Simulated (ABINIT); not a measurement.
# Phonon branches of Cs

Cs (space group Im3̄m, No. 229), with a = 6.011 Å. The phonons were computed with PBEsol in ABINIT by density-functional perturbation theory on 4 × 4 × 4 wavevectors (a plane-wave cutoff of 517 eV and 8 × 8 × 8 k-points), at the computed lattice constants. The density of states beside it is slightly smoothed.

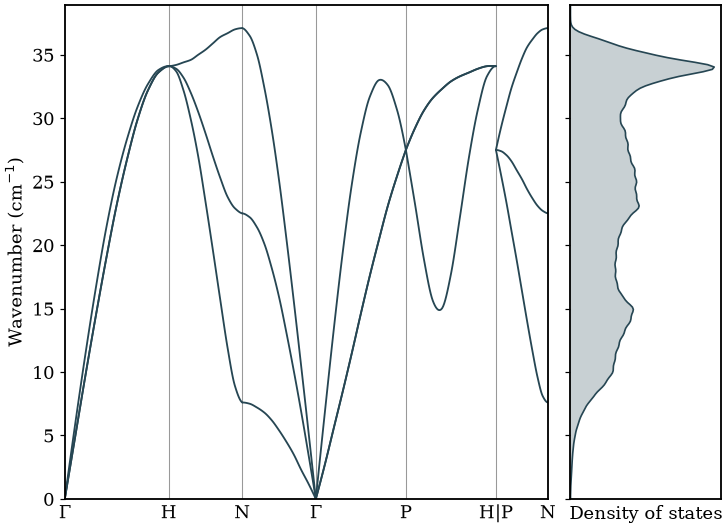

There is one atom in the primitive cell, so all three branches are acoustic. The highest frequency on these lines is 37.1 cm⁻¹, at N. At 300 K the thermal energy kT corresponds to 209 cm⁻¹; the harmonic heat capacity then reaches 100 % of the classical 3R per mole of atoms.

```
point  frequencies (cm⁻¹)
    Γ            0.0 (3×)
    H           34.1 (3×)
    N     7.6, 22.5, 37.1
    P           27.5 (3×)
```

Measured cost of this study's runs, whether or not they are used above (ABINIT, PBEsol, Cs, 1 atom, k-mesh 8×8×8, cutoff 19 Ha), on shared hosts:

| run | q-mesh | hardware | wall time |
| --- | --- | --- | --- |
| single point | – | 4 MPI ranks of Intel Xeon Platinum 8488C (Sapphire Rapids) | 9.5 s |
| phonons by linear response | 4×4×4 | 4 MPI ranks of Intel Xeon Platinum 8488C (Sapphire Rapids) | 23 min |
| phonon dispersion | 4×4×4 | 1 thread of Intel Xeon Platinum 8488C (Sapphire Rapids) | 0.78 s |

Each time is that of one step. Some steps read the files of earlier runs, which need not all be listed here.
